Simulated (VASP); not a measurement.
# Where the states of TiNCl lie

TiNCl (space group Pmmn, No. 59); a = 3.265 Å, b = 3.935 Å and c = 8.039 Å. Computed with r²SCAN in VASP (10 × 8 × 4 k-points). The cell was relaxed with r²SCAN. Zero is the top of the valence band.

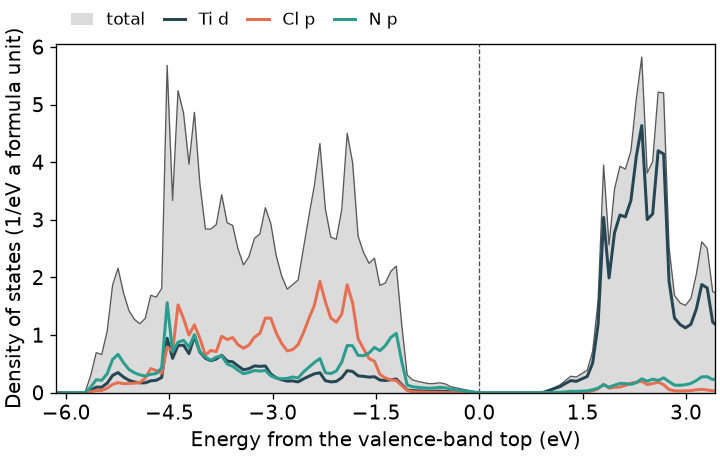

A gap of 0.92 eV parts the filled from the empty states on this mesh. From about −5.6 eV up to zero the filled states follow one another without a break and hold 12 electrons a formula unit. The uppermost eV alone is mainly N p (about 50 %). The run's other 12 electrons a formula unit lie deeper. In the first eV above the gap the states are mostly Ti d (about 75 %). Gaps from r²SCAN tend to fall short of measured ones. The curves by orbital and the shares of the total count only what lies inside spheres round the atoms; the rest lies between them.

Run time: 7.3 min on 4 MPI ranks of AMD EPYC 7R43 (Zen 3), shared host (VASP, SCF and DOS, r2SCAN, TiNCl, 6 atoms, k-mesh 10×8×4, cutoff 520 eV).
